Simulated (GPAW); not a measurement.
System: Ti₃Pt, space group Pm-3n (No. 223).

The given structure:
```yaml
crystal:
  lattice:
    - [5.03000, 0.00000, 0.00000]
    - [0.00000, 5.03000, 0.00000]
    - [0.00000, 0.00000, 5.03000]
  atoms:
    - { symbol: Pt, position: [0.50000, 0.50000, 0.50000] }
    - { symbol: Pt, position: [0.00000, 0.00000, 0.00000] }
    - { symbol: Ti, position: [0.00000, 0.50000, 0.25000] }
    - { symbol: Ti, position: [0.00000, 0.50000, 0.75000] }
    - { symbol: Ti, position: [0.50000, 0.25000, 0.00000] }
    - { symbol: Ti, position: [0.75000, 0.00000, 0.50000] }
    - { symbol: Ti, position: [0.50000, 0.75000, 0.00000] }
    - { symbol: Ti, position: [0.25000, 0.00000, 0.50000] }
```

Calculation (GPAW 26.7.0): PAW DFT in plane waves, on a grid or in atomic orbitals, no spin polarisation; energies at scaled volumes of the given cell, shape and fractions fixed, counted from the fit's minimum, third-order Birch-Murnaghan fit. Level: PBEsol.

- k mesh: 5×5×5
- occupations: Fermi–Dirac
- smearing width: 0.05 eV
- potentials: PAW data sets made by gpaw setup for the functional
- wave cutoff: 600 eV
- program settings: basis pw

Predict the energy against volume. The volume takes the values 14.95, 15.27, 15.59, 15.91, 16.23, 16.54, 16.86 Å³/atom.

A third-order Birch–Murnaghan fit gives V0 = 15.53 Å³/atom, B0 = 170 GPa and B′ = 4.3. The energy is 12.04 meV/atom at volume 14.95 Å³/atom and 52.80 meV/atom at 16.86 Å³/atom; the lowest computed point is at volume 15.59 Å³/atom (0.09 meV/atom), and no other minimum shows.

| volume (Å³/atom) | energy (meV/atom) |
| --- | --- |
| 14.95 | 12.04 |
| 15.27 | 2.33 |
| 15.59 | 0.09 |
| 15.91 | 4.78 |
| 16.23 | 15.49 |
| 16.54 | 31.67 |
| 16.86 | 52.80 |

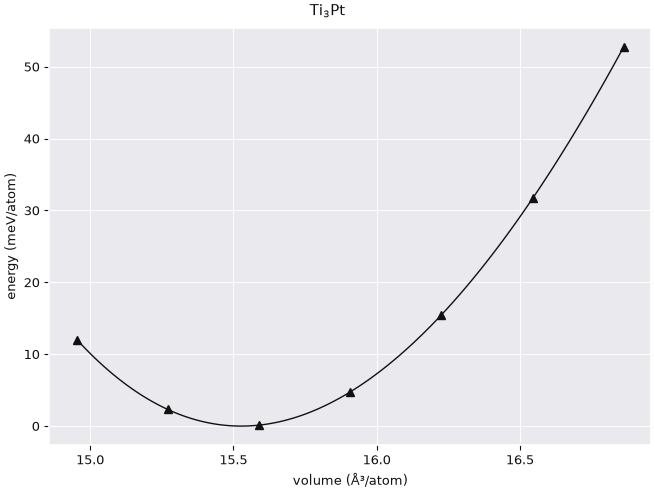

Caveats: spin-orbit coupling left out, heavy elements.

Run time: the PBEsol equation of state behind this (8 atoms in its input) needed 13 min (wall time) on one thread of Arm Neoverse V2. The host was shared with other jobs.
